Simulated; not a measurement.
**C4H6F2: a few steps of dynamics**

What does C4H6F2 do in its first 20 fs with a Langevin thermostat, with the temperature set to 1000 K?

Program: an electronic-structure code, Gaussian basis. Level of theory: revPBE/6-31G* with D4 dispersion. These are calculated values, not measurements.

### 1 Structure used throughout

The geometry comes from an earlier relaxation with PBE0-D4 in a triple-zeta def2 set; it is a stationary point, not always the lowest conformer.

SMILES `F[C@@H]1CC[C@H]1F`, 12 atoms, charge 0, spin multiplicity 1.

Atoms are counted from 1 here; the program's logs count them from 0.

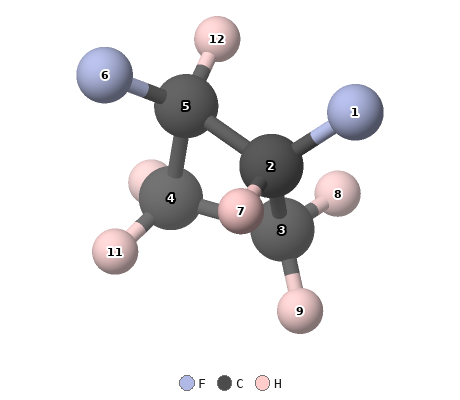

The structure; fluorine light blue, carbon dark grey, hydrogen pink; atoms are numbered from 1 in the order of the file.

### 2 Dynamics

in.yaml reads:

```yaml
crystal:
  periodic: [false, false, false]
  atoms:
    - {symbol: F, position_ang: [-1.565696, 1.327919, 0.920961]}
    - {symbol: C, position_ang: [-0.357199, 0.779259, 0.582893]}
    - {symbol: C, position_ang: [-0.030528, 0.621740, -0.903833]}
    - {symbol: C, position_ang: [0.670039, -0.703792, -0.532324]}
    - {symbol: C, position_ang: [-0.197403, -0.722431, 0.728265]}
    - {symbol: F, position_ang: [0.360996, -1.195450, 1.885951]}
    - {symbol: H, position_ang: [0.430568, 1.308684, 1.127402]}
    - {symbol: H, position_ang: [-0.943061, 0.449456, -1.476563]}
    - {symbol: H, position_ang: [0.556956, 1.404367, -1.379547]}
    - {symbol: H, position_ang: [0.587062, -1.545093, -1.217358]}
    - {symbol: H, position_ang: [1.717408, -0.547200, -0.269812]}
    - {symbol: H, position_ang: [-1.152143, -1.232460, 0.567963]}
basis:
  gaussian: {orbitals: "6-31G*"}
hamiltonian: {xc: {name: revPBE}, dispersion: d4}
md: {timestep: 1 fs, n_steps: 20, ensemble: nvt_langevin, temperature: 1000, initial_velocities: maxwell_boltzmann, friction: 0.01, seed: 954}
```

Command:

```bash
dft run in.yaml --threads 4 --pin off --events-out ev --progress --plain --max-ram 10444MiB
```

The log of the run:

```text
Functional definition: revPBE
  name "revPBE"
  cite "Zhang & Yang, Phys. Rev. Lett. 80, 890 (1998) doi:10.1103/PhysRevLett.80.890"
  cite "Perdew, Burke & Ernzerhof, Phys. Rev. Lett. 77, 3865 (1996) doi:10.1103/PhysRevLett.77.3865"
  parameter kappa = 1.245
  parameter beta = 0.06672455060314922
  exchange = pbe_x(kappa = kappa, mu = beta*pi^2/3)
  correlation = pbe_c(beta = beta)
1180 factors; their error is unknown
mean field evaluation 1: about -9669.4492 eV, gradient 5.1e1 eV
mean field evaluation 2: about -9664.2028 eV, gradient 6.8e1 eV
mean field evaluation 4: about -9675.4508 eV, gradient 4.3e0 eV
mean field evaluation 8: about -9675.4855 eV, gradient 4.4e-2 eV
mean field evaluation 16: about -9675.3743 eV, gradient 2.5e-5 eV
mean field -9675.37425790 eV, -355.5634457737 hartree, gradient 2.5e-5 eV, S^2 0.000000; 0 other end points of the search recorded, 0 dependent functions left out
the calculation of the forces begins
reference -9675.37428082 eV, -355.5634466161 hartree; 24, 24 occupied and 78, 78 virtual orbitals, 1180 factors
md step     0: t =     0.00 fs  T =   916.7 K  F+E_penalty+E_count = -9676.15295235 eV  E_kin = 1.421860 eV  (27 SCF iters)
these checks for a lower state are left out or cut short: starts, cluster_reference, orbital_swaps, neighbouring_geometries, increment
1180 factors; their error is unknown
mean field -9675.32936533 eV, -355.5617960021 hartree, gradient 1.8e-5 eV, S^2 0.000000; 0 other end points of the search recorded, 0 dependent functions left out
the calculation of the forces begins
reference -9675.32938828 eV, -355.5617968456 hartree; 24, 24 occupied and 78, 78 virtual orbitals, 1180 factors
md step     1: t =     1.00 fs  T =   839.5 K  F+E_penalty+E_count = -9676.10801093 eV  E_kin = 1.302170 eV  (30 SCF iters, 5 dispersion substeps)
these checks for a lower state are left out or cut short: starts, cluster_reference, orbital_swaps, neighbouring_geometries, increment
1180 factors; their error is unknown
mean field -9675.17190512 eV, -355.5560094462 hartree, gradient 1.8e-5 eV, S^2 0.000000; 0 other end points of the search recorded, 0 dependent functions left out
the calculation of the forces begins
reference -9675.17192823 eV, -355.5560102955 hartree; 24, 24 occupied and 78, 78 virtual orbitals, 1180 factors
md step     2: t =     2.00 fs  T =   735.9 K  F+E_penalty+E_count = -9675.95017929 eV  E_kin = 1.141406 eV  (31 SCF iters, 5 dispersion substeps)
these checks for a lower state are left out or cut short: starts, cluster_reference, orbital_swaps, neighbouring_geometries, increment
1180 factors; their error is unknown
mean field evaluation 32: about -9675.0652 eV, gradient 2.3e0 eV
mean field -9674.97445022 eV, -355.5487531123 hartree, gradient 1.8e-5 eV, S^2 0.000000; 0 other end points of the search recorded, 0 dependent functions left out
the calculation of the forces begins
reference -9674.97447352 eV, -355.5487539687 hartree; 24, 24 occupied and 78, 78 virtual orbitals, 1180 factors
md step     3: t =     3.00 fs  T =   584.3 K  F+E_penalty+E_count = -9675.75217422 eV  E_kin = 0.906303 eV  (30 SCF iters, 5 dispersion substeps)
these checks for a lower state are left out or cut short: starts, cluster_reference, orbital_swaps, neighbouring_geometries, increment
1180 factors; their error is unknown
mean field -9674.78034889 eV, -355.5416200202 hartree, gradient 1.8e-5 eV, S^2 0.000000; 0 other end points of the search recorded, 0 dependent functions left out
the calculation of the forces begins
reference -9674.78037240 eV, -355.5416208840 hartree; 24, 24 occupied and 78, 78 virtual orbitals, 1180 factors
md step     4: t =     4.00 fs  T =   496.4 K  F+E_penalty+E_count = -9675.55726769 eV  E_kin = 0.769989 eV  (31 SCF iters, 5 dispersion substeps)
these checks for a lower state are left out or cut short: starts, cluster_reference, orbital_swaps, neighbouring_geometries, increment
1180 factors; their error is unknown
mean field -9674.60777711 eV, -355.5352781241 hartree, gradient 1.8e-5 eV, S^2 0.000000; 0 other end points of the search recorded, 0 dependent functions left out
the calculation of the forces begins
reference -9674.60780078 eV, -355.5352789938 hartree; 24, 24 occupied and 78, 78 virtual orbitals, 1180 factors
md step     5: t =     5.00 fs  T =   416.2 K  F+E_penalty+E_count = -9675.38371553 eV  E_kin = 0.645567 eV  (31 SCF iters, 5 dispersion substeps)
these checks for a lower state are left out or cut short: starts, cluster_reference, orbital_swaps, neighbouring_geometries, increment
1180 factors; their error is unknown
mean field -9674.50255525 eV, -355.5314112920 hartree, gradient 1.8e-5 eV, S^2 0.000000; 0 other end points of the search recorded, 0 dependent functions left out
the calculation of the forces begins
reference -9674.50257895 eV, -355.5314121629 hartree; 24, 24 occupied and 78, 78 virtual orbitals, 1180 factors
md step     6: t =     6.00 fs  T =   336.2 K  F+E_penalty+E_count = -9675.27777467 eV  E_kin = 0.521532 eV  (31 SCF iters, 5 dispersion substeps)
these checks for a lower state are left out or cut short: starts, cluster_reference, orbital_swaps, neighbouring_geometries, increment
1180 factors; their error is unknown
mean field evaluation 64: about -9674.4633 eV, gradient 5.3e-3 eV
mean field -9674.46327800 eV, -355.5299678796 hartree, gradient 1.8e-5 eV, S^2 0.000000; 0 other end points of the search recorded, 0 dependent functions left out
the calculation of the forces begins
reference -9674.46330159 eV, -355.5299687468 hartree; 24, 24 occupied and 78, 78 virtual orbitals, 1180 factors
md step     7: t =     7.00 fs  T =   336.7 K  F+E_penalty+E_count = -9675.23776823 eV  E_kin = 0.522229 eV  (31 SCF iters, 5 dispersion substeps)
these checks for a lower state are left out or cut short: starts, cluster_reference, orbital_swaps, neighbouring_geometries, increment
1180 factors; their error is unknown
mean field -9674.46754038 eV, -355.5301245194 hartree, gradient 1.8e-5 eV, S^2 0.000000; 0 other end points of the search recorded, 0 dependent functions left out
the calculation of the forces begins
reference -9674.46756383 eV, -355.5301253809 hartree; 24, 24 occupied and 78, 78 virtual orbitals, 1180 factors
md step     8: t =     8.00 fs  T =   346.4 K  F+E_penalty+E_count = -9675.24046743 eV  E_kin = 0.537287 eV  (30 SCF iters, 5 dispersion substeps)
these checks for a lower state are left out or cut short: starts, cluster_reference, orbital_swaps, neighbouring_geometries, increment
1180 factors; their error is unknown
mean field -9674.56483531 eV, -355.5337000419 hartree, gradient 1.7e-5 eV, S^2 0.000000; 0 other end points of the search recorded, 0 dependent functions left out
the calculation of the forces begins
reference -9674.56485860 eV, -355.5337008979 hartree; 24, 24 occupied and 78, 78 virtual orbitals, 1180 factors
md step     9: t =     9.00 fs  T =   435.9 K  F+E_penalty+E_count = -9675.33505533 eV  E_kin = 0.676065 eV  (31 SCF iters, 5 dispersion substeps)
these checks for a lower state are left out or cut short: starts, cluster_reference, orbital_swaps, neighbouring_geometries, increment
1180 factors; their error is unknown
mean field -9674.74591411 eV, -355.5403545653 hartree, gradient 1.8e-5 eV, S^2 0.000000; 0 other end points of the search recorded, 0 dependent functions left out
the calculation of the forces begins
reference -9674.74593731 eV, -355.5403554178 hartree; 24, 24 occupied and 78, 78 virtual orbitals, 1180 factors
md step    10: t =    10.00 fs  T =   518.0 K  F+E_penalty+E_count = -9675.51222758 eV  E_kin = 0.803494 eV  (31 SCF iters, 5 dispersion substeps)
these checks for a lower state are left out or cut short: starts, cluster_reference, orbital_swaps, neighbouring_geometries, increment
1180 factors; their error is unknown
mean field -9674.92736203 eV, -355.5470226534 hartree, gradient 1.8e-5 eV, S^2 0.000000; 0 other end points of the search recorded, 0 dependent functions left out
the calculation of the forces begins
reference -9674.92738522 eV, -355.5470235055 hartree; 24, 24 occupied and 78, 78 virtual orbitals, 1180 factors
md step    11: t =    11.00 fs  T =   634.3 K  F+E_penalty+E_count = -9675.68842837 eV  E_kin = 0.983801 eV  (31 SCF iters, 5 dispersion substeps)
these checks for a lower state are left out or cut short: starts, cluster_reference, orbital_swaps, neighbouring_geometries, increment
1180 factors; their error is unknown
mean field evaluation 96: about -9675.1353 eV, gradient 2.0e-2 eV
mean field -9675.03294072 eV, -355.5509025984 hartree, gradient 1.9e-5 eV, S^2 0.000000; 0 other end points of the search recorded, 0 dependent functions left out
the calculation of the forces begins
reference -9675.03296394 eV, -355.5509034519 hartree; 24, 24 occupied and 78, 78 virtual orbitals, 1180 factors
md step    12: t =    12.00 fs  T =   726.3 K  F+E_penalty+E_count = -9675.78804281 eV  E_kin = 1.126556 eV  (31 SCF iters, 5 dispersion substeps)
these checks for a lower state are left out or cut short: starts, cluster_reference, orbital_swaps, neighbouring_geometries, increment
1180 factors; their error is unknown
mean field -9675.02733684 eV, -355.5506966597 hartree, gradient 2.0e-5 eV, S^2 0.000000; 0 other end points of the search recorded, 0 dependent functions left out
the calculation of the forces begins
reference -9675.02736013 eV, -355.5506975157 hartree; 24, 24 occupied and 78, 78 virtual orbitals, 1180 factors
md step    13: t =    13.00 fs  T =   769.2 K  F+E_penalty+E_count = -9675.77656661 eV  E_kin = 1.193088 eV  (30 SCF iters, 5 dispersion substeps)
these checks for a lower state are left out or cut short: starts, cluster_reference, orbital_swaps, neighbouring_geometries, increment
1180 factors; their error is unknown
mean field -9674.94016442 eV, -355.5474931325 hartree, gradient 2.1e-5 eV, S^2 0.000000; 0 other end points of the search recorded, 0 dependent functions left out
the calculation of the forces begins
reference -9674.94018779 eV, -355.5474939913 hartree; 24, 24 occupied and 78, 78 virtual orbitals, 1180 factors
md step    14: t =    14.00 fs  T =   794.9 K  F+E_penalty+E_count = -9675.68406664 eV  E_kin = 1.233010 eV  (31 SCF iters, 5 dispersion substeps)
these checks for a lower state are left out or cut short: starts, cluster_reference, orbital_swaps, neighbouring_geometries, increment
1180 factors; their error is unknown
mean field -9674.82199278 eV, -355.5431504046 hartree, gradient 2.1e-5 eV, S^2 0.000000; 0 other end points of the search recorded, 0 dependent functions left out
the calculation of the forces begins
reference -9674.82201621 eV, -355.5431512658 hartree; 24, 24 occupied and 78, 78 virtual orbitals, 1180 factors
md step    15: t =    15.00 fs  T =   753.6 K  F+E_penalty+E_count = -9675.56164182 eV  E_kin = 1.168856 eV  (30 SCF iters, 5 dispersion substeps)
these checks for a lower state are left out or cut short: starts, cluster_reference, orbital_swaps, neighbouring_geometries, increment
1180 factors; their error is unknown
mean field evaluation 128: about -9674.7057 eV, gradient 2.1e-5 eV
mean field -9674.70572370 eV, -355.5388775951 hartree, gradient 2.1e-5 eV, S^2 0.000000; 0 other end points of the search recorded, 0 dependent functions left out
the calculation of the forces begins
reference -9674.70574716 eV, -355.5388784572 hartree; 24, 24 occupied and 78, 78 virtual orbitals, 1180 factors
md step    16: t =    16.00 fs  T =   688.5 K  F+E_penalty+E_count = -9675.44273608 eV  E_kin = 1.067901 eV  (31 SCF iters, 5 dispersion substeps)
these checks for a lower state are left out or cut short: starts, cluster_reference, orbital_swaps, neighbouring_geometries, increment
1180 factors; their error is unknown
mean field -9674.57781009 eV, -355.5341768564 hartree, gradient 2.1e-5 eV, S^2 0.000000; 0 other end points of the search recorded, 0 dependent functions left out
the calculation of the forces begins
reference -9674.57783354 eV, -355.5341777181 hartree; 24, 24 occupied and 78, 78 virtual orbitals, 1180 factors
1180 factors; their error is unknown
mean field evaluation 160: about -9674.5778 eV, gradient 4.0e-5 eV
mean field -9674.57781009 eV, -355.5341768564 hartree, gradient 2.1e-5 eV, S^2 0.000000; 1 other end points of the search recorded, 0 dependent functions left out
the calculation of the forces begins
reference -9674.57783354 eV, -355.5341777181 hartree; 24, 24 occupied and 78, 78 virtual orbitals, 1180 factors
md step    17: t =    17.00 fs  T =   626.6 K  F+E_penalty+E_count = -9675.31375055 eV  E_kin = 0.971894 eV  (49 SCF iters, 5 dispersion substeps)
these checks for a lower state are left out or cut short: starts, cluster_reference, orbital_swaps, neighbouring_geometries, increment
1180 factors; their error is unknown
mean field -9674.42351318 eV, -355.5285065495 hartree, gradient 2.1e-5 eV, S^2 0.000000; 0 other end points of the search recorded, 0 dependent functions left out
the calculation of the forces begins
reference -9674.42353656 eV, -355.5285074086 hartree; 24, 24 occupied and 78, 78 virtual orbitals, 1180 factors
md step    18: t =    18.00 fs  T =   566.0 K  F+E_penalty+E_count = -9675.15962548 eV  E_kin = 0.877865 eV  (31 SCF iters, 5 dispersion substeps)
these checks for a lower state are left out or cut short: starts, cluster_reference, orbital_swaps, neighbouring_geometries, increment
1180 factors; their error is unknown
mean field -9674.25711162 eV, -355.5223914050 hartree, gradient 2.1e-5 eV, S^2 0.000000; 0 other end points of the search recorded, 0 dependent functions left out
the calculation of the forces begins
reference -9674.25713490 eV, -355.5223922607 hartree; 24, 24 occupied and 78, 78 virtual orbitals, 1180 factors
md step    19: t =    19.00 fs  T =   411.5 K  F+E_penalty+E_count = -9674.99423323 eV  E_kin = 0.638228 eV  (31 SCF iters, 5 dispersion substeps)
these checks for a lower state are left out or cut short: starts, cluster_reference, orbital_swaps, neighbouring_geometries, increment
1180 factors; their error is unknown
mean field -9674.11987481 eV, -355.5173480455 hartree, gradient 2.1e-5 eV, S^2 0.000000; 0 other end points of the search recorded, 0 dependent functions left out
the calculation of the forces begins
reference -9674.11989804 eV, -355.5173488991 hartree; 24, 24 occupied and 78, 78 virtual orbitals, 1180 factors
1180 factors; their error is unknown
mean field evaluation 192: about -9674.0089 eV, gradient 1.0e1 eV
mean field -9674.11987481 eV, -355.5173480455 hartree, gradient 2.0e-5 eV, S^2 0.000000; 1 other end points of the search recorded, 0 dependent functions left out
the calculation of the forces begins
reference -9674.11989804 eV, -355.5173488991 hartree; 24, 24 occupied and 78, 78 virtual orbitals, 1180 factors
md step    20: t =    20.00 fs  T =   320.6 K  F+E_penalty+E_count = -9674.85824130 eV  E_kin = 0.497361 eV  (49 SCF iters, 5 dispersion substeps)
Total energy: -9674.85826452 eV, -355.5444833668 hartree
Atom 0 at    -1.653064     1.393815     0.871165 Å, force     1.357999    -0.500040    -0.784083 eV/Å
Atom 1 at    -0.330276     0.886110     0.541596 Å, force    -2.256653    -1.769177     0.507233 eV/Å
Atom 2 at     0.138215     0.627124    -1.048393 Å, force     1.977410     2.508941     4.564600 eV/Å
Atom 3 at     0.699081    -0.718284    -0.522545 Å, force    -0.006624    -0.134765    -0.332520 eV/Å
Atom 4 at    -0.154537    -0.658305     0.775540 Å, force     1.476936    -1.313083    -0.085661 eV/Å
Atom 5 at     0.560887    -1.230244     1.913635 Å, force     0.297651     1.506747    -0.307825 eV/Å
Atom 6 at     0.310230     1.331715     1.305454 Å, force     0.843912     0.756937    -0.586777 eV/Å
Atom 7 at    -0.687222     0.747463    -1.693204 Å, force    -1.280470    -0.626865    -1.035942 eV/Å
Atom 8 at     0.827307     1.487678    -1.189875 Å, force     0.178048    -0.554501    -0.679279 eV/Å
Atom 9 at     0.570482    -1.478160    -1.279550 Å, force    -0.571645    -1.071019    -0.085088 eV/Å
Atom 10 at     1.752936    -0.864298    -0.206139 Å, force     0.016588     1.005632    -0.267838 eV/Å
Atom 11 at    -0.922031    -1.392965     0.855107 Å, force    -2.033151     0.191193    -0.906821 eV/Å
Dipole moment:     0.178415     0.000262    -0.420891 e Å
```

Run time: 8.5 s. Hardware: 4 threads of AMD EPYC 9R45, shared host.

### 3 Frames and traces

Step by step, with energies from the first frame:

```
time (fs)  T (K)  potential (meV)  C2–C3 (Å)
      0.0    917              0.0      1.530
      1.0    840             44.9      1.538
      2.0    736            202.8      1.545
      3.0    584            400.8      1.551
      4.0    496            595.7      1.555
      5.0    416            769.2      1.560
      6.0    336            875.2      1.566
      7.0    337            915.2      1.573
      8.0    346            912.5      1.580
      9.0    436            817.9      1.587
     10.0    518            640.7      1.592
     11.0    634            464.5      1.598
     12.0    726            364.9      1.604
     13.0    769            376.4      1.611
     14.0    795            468.9      1.620
     15.0    754            591.3      1.630
     16.0    688            710.2      1.640
     17.0    627            839.2      1.651
     18.0    566            993.3      1.662
     19.0    411           1158.7      1.672
     20.0    321           1294.7      1.678
```

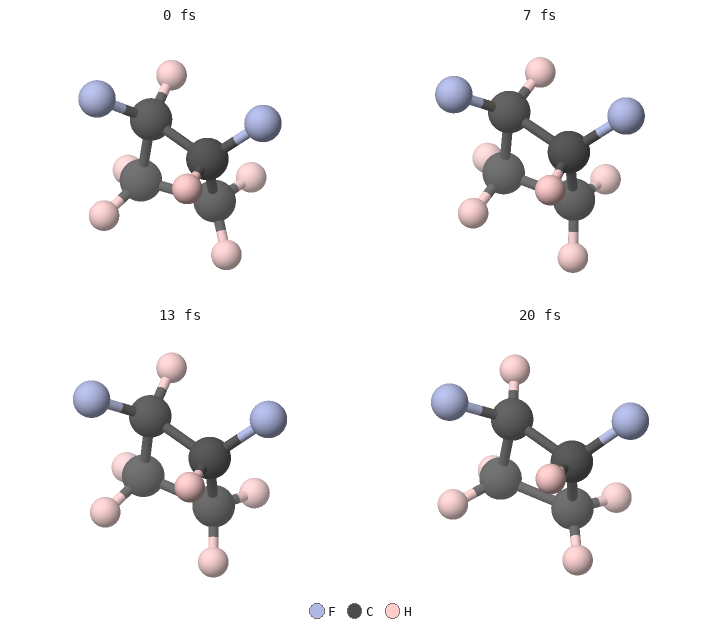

Four frames; sticks are those of the first frame.

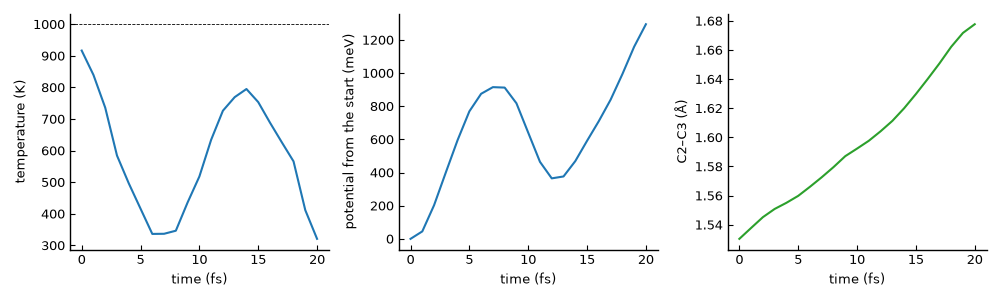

Temperature (the set value dashed), potential energy and the bond that swings most.

Positions (Å) and forces (eV/Å) at 20.0 fs:

```xyz
12

F    -1.653    1.394    0.871    1.358   -0.500   -0.784
C    -0.330    0.886    0.542   -2.257   -1.769    0.507
C     0.138    0.627   -1.048    1.977    2.509    4.565
C     0.699   -0.718   -0.523   -0.007   -0.135   -0.333
C    -0.155   -0.658    0.776    1.477   -1.313   -0.086
F     0.561   -1.230    1.914    0.298    1.507   -0.308
H     0.310    1.332    1.305    0.844    0.757   -0.587
H    -0.687    0.747   -1.693   -1.280   -0.627   -1.036
H     0.827    1.488   -1.190    0.178   -0.555   -0.679
H     0.570   -1.478   -1.280   -0.572   -1.071   -0.085
H     1.753   -0.864   -0.206    0.017    1.006   -0.268
H    -0.922   -1.393    0.855   -2.033    0.191   -0.907
```

### 4 Summary of results

| quantity | value |
| --- | --- |
| length | 20 steps of 1.0 fs |
| temperature, first and last frame | 917, 321 K |
| temperature, second half | mean 619 K, from 321 to 795 K |
| swing of the potential | 1295 meV |
| range of C2–C3 | 1.530 to 1.678 Å |

**Reading.** The temperature starts at 917 K and ranges from 321 to 917 K; in so small a system it swings widely. C2–C3 swings most, by 0.15 Å; no bond breaks. A run of 20 fs gives no averages.
